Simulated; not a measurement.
Single-point calculation, with input and output: CaNiBN

The run: single-point calculation of CaNiBN (P4/nmm, 8 atoms in the cell). Method and program: DFT PBEsol, scalar-relativistic, plane waves, PAW, no spin polarisation.

The structure derives from a Materials Project entry. Figures and captions count atoms from 1; the log counts them from 0 in places.

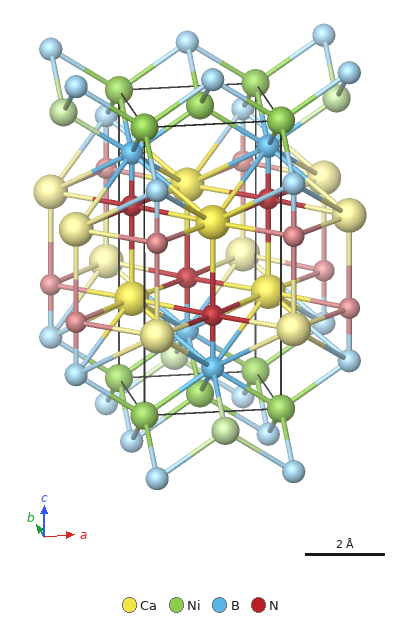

Figure 1. The structure as given in the input (ball-and-stick view of the cell of the calculation, seen slightly off an axis; neighbours outside the cell are drawn fainter).

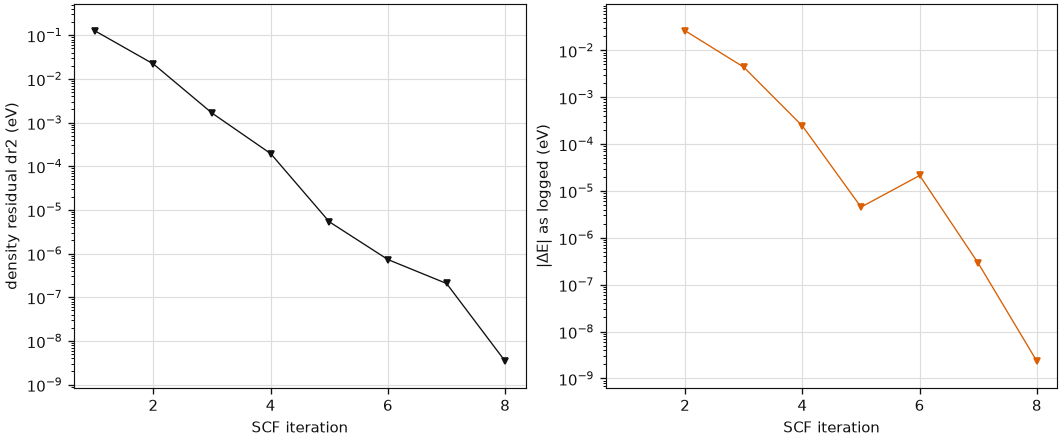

Figure 2. Convergence of the self-consistent field: density residual dr2 and size of the energy change against the SCF iteration. The residual falls at every step.

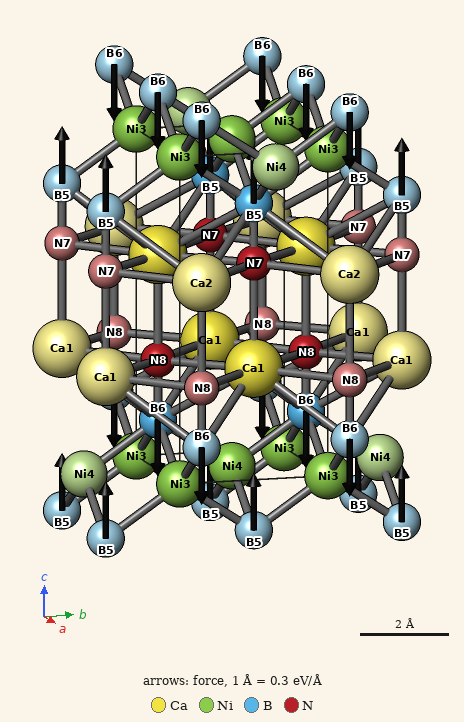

Figure 3. Forces on the atoms as black arrows (ball-and-stick view of the cell of the calculation, seen slightly off an axis; neighbours outside the cell are drawn fainter; atoms are numbered from 1 in the order of the input). The largest act on B5, B6 (0.40 eV/Å). The geometry is not a stationary point of this energy.

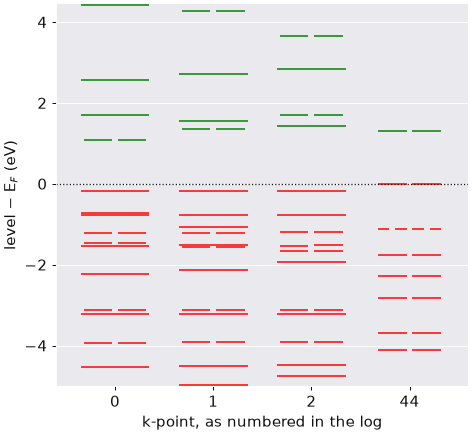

Figure 4. Kohn–Sham levels near the Fermi level (dotted) at the few k-points that the log prints; levels within 0.02 eV of each other stand side by side. The system is metallic on the full mesh.

The input and output of the run follow.

## The input
```yaml
crystal:
  lattice:
    - [3.535345, 0.0, 0.0]
    - [0.0, 3.535345, 0.0]
    - [0.0, 0.0, 7.624182]
  atoms:
    - { symbol: Ca, position: [0.0, 0.5, 0.341241] }
    - { symbol: Ca, position: [0.5, 0.0, 0.658759] }
    - { symbol: Ni, position: [0.0, 0.0, 0.0] }
    - { symbol: Ni, position: [0.5, 0.5, 0.0] }
    - { symbol: B, position: [0.0, 0.5, 0.845958] }
    - { symbol: B, position: [0.5, 0.0, 0.154042] }
    - { symbol: "N", position: [0.0, 0.5, 0.663438] }
    - { symbol: "N", position: [0.5, 0.0, 0.336562] }
basis:
  ecutwfc: 420
  fft_grid_basis: typed
kpoints:
  mp_grid: { grid: [8, 8, 4] }
hamiltonian:
  xc: pbesol
  pseudopotentials: { kind: paw }
scf:
  occupations: { method: gaussian, width: 0.05 }
output:
  forces: true
  stress: true
  eigenvalues: true
  bader: true
  write_density: true
  volumetric_format: npy
```

Launch command:
```bash
dft run input.yaml --threads 2 --pin off --max-ram 4096MiB --backend cpu --events-out ev --progress --plain --runs-dir out
```

## Log
```
Engine: dft, aarch64-unknown-linux-gnu
Pseudopotentials: kind: paw
Pseudopotential: Ca, paw, valence charge 10, recommended cutoff 420 eV (normal), Ca.paw
Pseudopotential: Ni, paw, valence charge 18, recommended cutoff 420 eV (normal), Ni.paw
Pseudopotential: B, paw, valence charge 3, recommended cutoff 420 eV (normal), B.paw
Pseudopotential: N, paw, valence charge 5, recommended cutoff 420 eV (normal), N.paw
Functional definition: PBEsol
  exchange = pbesol_x
  correlation = pbesol_c
Crystal: 8 atoms, lattice volume = 95.292 Å³
Basis set: ecut = 420 eV, 1861 PW (Γ), exchange–correlation on 48×48×108 points (8 copies of the dense FFT grid, shifted against one another)
Bands: 44, of which v1, the nominal top of the filled ones, is band 36 counted from 1 (35 counted from 0)
Symmetry: 16 space group operations
Space group: P4/nmm (ITA 129), of the structure as read, at distance tolerance 4.6e-5 Å
k-points: 45 of 256
Non-local potential: Ca, projectors of the file, l = 0: 3, l = 1: 2, l = 2: 2
Non-local potential: Ni, projectors of the file, l = 0: 3, l = 1: 2, l = 2: 3, l = 3: 1
Non-local potential: B, projectors of the file, l = 0: 2, l = 1: 2, l = 2: 1
Non-local potential: N, projectors of the file, l = 0: 2, l = 1: 2, l = 2: 1
PAW form: soft (Blöchl's): semilocal exchange-correlation on the pseudo side does not see the compensation charge
PAW frozen core: Ca, regenerated for the run's functional, and the local potential with it (the file was generated under x = pbe(κ = 0.804, μ = 0.2195149727645171), c = pbe(β = 0.06672455060314922))
PAW frozen core: Ni, regenerated for the run's functional, and the local potential with it (the file was generated under x = pbe(κ = 0.804, μ = 0.2195149727645171), c = pbe(β = 0.06672455060314922))
PAW frozen core: B, regenerated for the run's functional, and the local potential with it (the file was generated under x = pbe(κ = 0.804, μ = 0.2195149727645171), c = pbe(β = 0.06672455060314922))
PAW frozen core: N, regenerated for the run's functional, and the local potential with it (the file was generated under x = pbe(κ = 0.804, μ = 0.2195149727645171), c = pbe(β = 0.06672455060314922))
PAW one-centre angular grid: Ca, 110 points (default); XC on 64 Gauss nodes
PAW one-centre angular grid: Ni, 590 points (default); XC on 64 Gauss nodes
PAW one-centre angular grid: B, 110 points (default); XC on 64 Gauss nodes
PAW one-centre angular grid: N, 110 points (default); XC on 64 Gauss nodes
Initial density: superposition of atomic densities (neutral atoms: chi_scale 0, normalization atom), corrected by the library's trained network
Initial wavefunctions: pseudopotential atomic-orbital guess
Functional: x = pbesol(κ = 0.804, μ = 0.12345679012345678), c = pbesol(β = 0.046)
SCF iter   1: F=—  HF=-16267.183500 eV  |F-HF|=—  |Δ(HF+E_count)|=         —  Δρ=1.12e-2  dr2=1.27e-1  ethr=1.77e-3  ⟨swp⟩=9.1  Hψ=9028  notcnv=0  defer=24
preconditioner: auto → Resta (q_TF=auto, 2.604 Å⁻¹)  ε∞=6.6  [insulator: Δε(μ)=0.144 eV  Ē_g=11.595 eV  σ=0.050 eV  W_gap=0.60  n_scr=30 (ndim 8)  ℏωp=27.4 eV  f_vac=0.002  D(μ)=0.47/eV (n_scr^D=2)  ε∞_Penn≈6.6]
SCF iter   2: F=—  HF=-16267.157313 eV  |F-HF|=—  |Δ(HF+E_count)|=   2.62e-2  Δρ=3.89e-3  dr2=2.20e-2  ethr=1.76e-4  ⟨swp⟩=2.1  Hψ=3161  notcnv=0  defer=145
SCF iter   3: F=—  HF=-16267.152930 eV  |F-HF|=—  |Δ(HF+E_count)|=   4.38e-3  Δρ=1.02e-3  dr2=1.65e-3  ethr=3.06e-5  ⟨swp⟩=2.0  Hψ=2500  notcnv=0  defer=100
automatic band count: iteration 3 solves 43 bands in place of 44: the levels show a gap, and the empty bands left out lie too high to hold charge; the band table lists the bands solved (type scf.n_extra_bands for more)
SCF iter   4: F=—  HF=-16267.152686 eV  |F-HF|=—  |Δ(HF+E_count)|=   2.44e-4  Δρ=4.10e-4  dr2=1.95e-4  ethr=2.29e-6  ⟨swp⟩=2.3  Hψ=2874  notcnv=0  defer=100
SCF iter   5: F=—  HF=-16267.152681 eV  |F-HF|=—  |Δ(HF+E_count)|=   4.53e-6  Δρ=7.49e-5  dr2=5.35e-6  ethr=2.71e-7  ⟨swp⟩=2.0  Hψ=2501  notcnv=0  defer=100
SCF iter   6: F=—  HF=-16267.152702 eV  |F-HF|=—  |Δ(HF+E_count)|=   2.14e-5  Δρ=2.42e-5  dr2=7.31e-7  ethr=7.43e-9  ⟨swp⟩=2.0  Hψ=3199  notcnv=0  defer=100
SCF iter   7: F=—  HF=-16267.152703 eV  |F-HF|=—  |Δ(HF+E_count)|=   2.87e-7  Δρ=1.32e-5  dr2=2.07e-7  ethr=1.39e-10  ⟨swp⟩=10.2  Hψ=8954  notcnv=0
SCF iter   8: F=-16267.152703 eV  HF=-16267.152703 eV  |F-HF|=8.55e-11  |Δ(HF+E_count)|=   2.33e-9  Δρ=1.98e-6  dr2=3.43e-9  ethr=1.39e-10  ⟨swp⟩=3.8  Hψ=5897  notcnv=0
SCF 1 converged in 8 iterations: F = -16267.152703 eV  dr2 = 3.43e-9
  greatest PAW one-centre occupation: 1.001 electrons in one spin orbital (limit 2), on the Ni atom at site 3 (counted from 0), in its partial waves of l = 1
SCF converged after 8 iterations
Free energy (F): -16267.152703 eV
Harris-Foulkes:  -16267.152703 eV  (|F-HF|=8.55e-11)
Internal energy: -16267.152076 eV  (E = F + TS)
E sigma→0 (E₀):  -16267.152389 eV
Entropy (-TS):   -0.000627 eV (-0.078 meV/atom)
Fermi energy:    11.312912 eV
--- Per-component energies (eV) ---
  E_band       = -943.803436
  E_kinetic    = 1482.879641
  E_local      = -12686.151822  (includes V_loc(G=0)·N_el)
  E_nonlocal   = 1516.414372
  E_hartree    = 5377.282344
  E_xc         = -625.516646
  E_vxc        = -790.074201  (∫ρ·V_xc dr)
  E_paw        = -5259.700541  (= ΣΔE_a)
  E_vpaw       = -1221.436450  (= ΣTr[D̂ρ^β])
  E_aug_tail   = 0.001077  (compensation charges beyond the density's cutoff)
  E_ewald      = -6073.078287
  E_core_change = 0.717786  (= ΣΔE_core)
  E_smearing   = -0.000627  (= −TS)
  E_closure    = -0.000000  (closes the sum)
  Σ components = -16267.152703   (vs F -16267.152703, Δ=0.00e0)
--- Forces (eV/Å), atoms counted from 1 ---
  atom   1  Ca     0.00000000     0.00000000    -0.03237329
  atom   2  Ca     0.00000000     0.00000000     0.03237329
  atom   3  Ni     0.00000000     0.00000000     0.00000000
  atom   4  Ni     0.00000000     0.00000000     0.00000000
  atom   5  B      0.00000000     0.00000000     0.40252782
  atom   6  B      0.00000000     0.00000000    -0.40252782
  atom   7  N      0.00000000     0.00000000    -0.06607277
  atom   8  N      0.00000000     0.00000000     0.06607277
  max |Σ_I F_I| component: 0.00e0 eV/Å
--- Stress (GPa, compression-positive) ---
       -5.128887       0.000000       0.000000
        0.000000      -5.128887       0.000000
        0.000000       0.000000      -5.065613
  P = ⅓ Tr σ = -5.1078 GPa (-51.078 kbar)
--- Band table (eV; the first three rows and the last of 45) ---
  k-point 0: bands = ["-91.6460", "-91.6242", "-52.2587", "-52.2587", "-52.1561", "-52.1561", "-52.1381", "-52.1160", "-28.4014", "-28.3510", "-9.7278", "-9.5041", "-9.4973", "-9.4973", "-9.3979", "-9.3979", "-4.0653", "-3.8096", "2.3942", "5.0377", "6.0848", "6.7914", "7.3881", "7.3881", "8.0884", "8.1842", "8.1842", "9.0930", "9.7773", "9.8482", "9.8482", "10.0923", "10.0923", "10.5463", "10.5949", "11.1423", "12.3879", "12.3879", "13.0093", "13.8734", "15.7456", "16.5126", "16.5893"]
  k-point 1: bands = ["-91.6460", "-91.6242", "-52.2587", "-52.2587", "-52.1561", "-52.1561", "-52.1381", "-52.1160", "-28.4014", "-28.3510", "-9.7248", "-9.5080", "-9.4974", "-9.4974", "-9.3978", "-9.3978", "-4.0401", "-3.8295", "2.3457", "4.9470", "6.3339", "6.8156", "7.3984", "7.3984", "8.0884", "8.1906", "8.1906", "9.1745", "9.7406", "9.7406", "9.7887", "10.1078", "10.1078", "10.2556", "10.5463", "11.1423", "12.6655", "12.6655", "12.8651", "14.0308", "15.5789", "15.5789", "15.8244"]
  k-point 2: bands = ["-91.6460", "-91.6242", "-52.2587", "-52.2587", "-52.1561", "-52.1561", "-52.1381", "-52.1160", "-28.4013", "-28.3511", "-9.7217", "-9.5120", "-9.4974", "-9.4974", "-9.3977", "-9.3977", "-4.0085", "-3.8560", "2.2989", "4.8793", "6.5716", "6.8405", "7.4090", "7.4090", "8.0885", "8.1974", "8.1974", "9.3831", "9.6489", "9.6489", "9.7850", "9.8004", "10.1141", "10.1141", "10.5462", "11.1423", "12.7512", "13.0145", "13.0145", "14.1577", "14.9619", "14.9619", "15.8874"]
  k-point 44: bands = ["-91.6350", "-91.6350", "-52.2712", "-52.2712", "-52.1466", "-52.1466", "-52.1269", "-52.1269", "-28.3327", "-28.3327", "-9.7564", "-9.7564", "-9.5975", "-9.5975", "-9.5448", "-9.5448", "-3.6607", "-3.6607", "5.2333", "5.2333", "5.9197", "5.9197", "7.2100", "7.2100", "7.6262", "7.6262", "8.4957", "8.4957", "9.0462", "9.0462", "9.5595", "9.5595", "10.1941", "10.1941", "10.2049", "10.2049", "11.3016", "11.3016", "12.6169", "12.6169", "16.6076", "16.6076", "16.8296"]
--- Bader charges: 8 sites ---
  site symbol  charge [e]  shift [e]
     0     Ca      1.4310     0.0002
     1     Ca      1.4310     0.0002
     2     Ni     -0.1579     0.0073
     3     Ni     -0.1579     0.0073
     4      B      0.7236     0.0071
     5      B      0.7235     0.0071
     6      N     -1.9967     0.0004
     7      N     -1.9967     0.0004
  estimated error of the sums over rays = 5.7e-4 e
```

## Key numbers

```json
{"quantity": "outcome", "value": "converged"}
{"quantity": "space group (tolerance 0.01 Å)", "value": "P4/nmm (129)"}
{"quantity": "electrons treated", "value": "72"}
{"quantity": "free energy", "value": "−16267.1527 eV"}
{"quantity": "Fermi energy", "value": "11.313 eV"}
{"quantity": "gap on the k-point mesh", "value": "none (metallic)"}
{"quantity": "pressure", "value": "−5.11 GPa"}
{"quantity": "largest force (length of the vector)", "value": "0.403 eV/Å"}
{"quantity": "hardware", "value": "2 threads of Arm Neoverse N1, 98 GiB of memory available, shared host"}
{"quantity": "wall time", "value": "65 s (CPU time 2.1 min)"}
{"quantity": "peak memory", "value": "0.45 GiB"}
```

## Notes

The run has no spin polarisation, so a magnetic state may lie lower. The cell is under a tension of 5.1 GPa at this level, so it is not at its equilibrium volume.
